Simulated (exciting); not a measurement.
# X-ray absorption near the F K edge of KF: the core exciton

Carobbiite (KF) (space group Fm3̄m, No. 225); a = 5.344 Å. The absorbing F atom has six K at 2.67 Å as nearest neighbours. The F K edge comes from the Bethe–Salpeter equation on PBEsol bands in exciting, an all-electron program, with 21 empty bands on 5 × 5 × 5 k-points and a Lorentzian half width of 0.45 eV. One curve leaves out the interaction between the excited electron and the core hole.

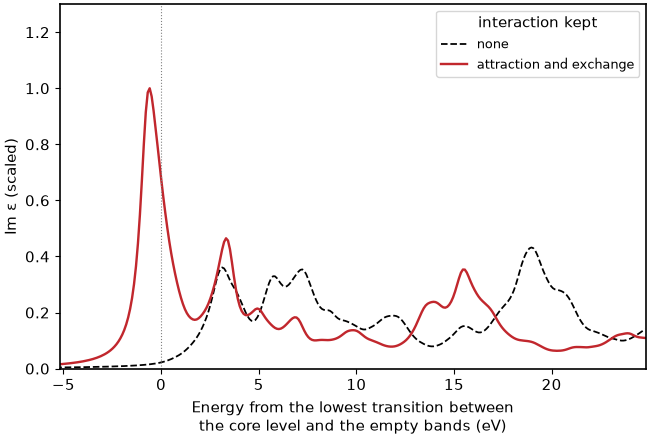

In the range drawn the curve without any interaction is highest at 19.0 eV, the one with the full interaction at −0.6 eV. Of the absorption drawn, the part below 3 eV rises from 8 to 39 %: the attraction between the electron and the hole moves weight down. The maximum at −0.6 eV lies under the onset: there the electron is bound to the core hole. On 125 k-points such energies aren't converged. Leaving out the exchange part of the interaction changes the curve by at most 6 % of its height. With 125 k-points the small features at higher energy aren't all real.

Values given without a source come from calculations.

Wall times in the study that this comes from, which may hold more runs than are used here (exciting, PBEsol, LAPW, KF, 2 atoms, k-mesh 5×5×5), on shared hosts:

| run | empty bands | hardware | runs | wall time |
| --- | --- | --- | --- | --- |
| SCF | – | 4 MPI ranks of Arm Neoverse V1 | 2 | 12 s each |
| core-level BSE | 21 | 4 MPI ranks of Arm Neoverse V1 | 1 | 11 min |
| independent-particle core spectrum, from stored matrix elements | 21 | 4 threads of Arm Neoverse V1 | 1 | 1.5 s |
| core-level BSE without exchange, from stored matrix elements | 21 | 4 threads of Arm Neoverse V1 | 1 | 66 s |

Each time is that of one step. Some steps read the files of earlier runs, which need not all be listed here.
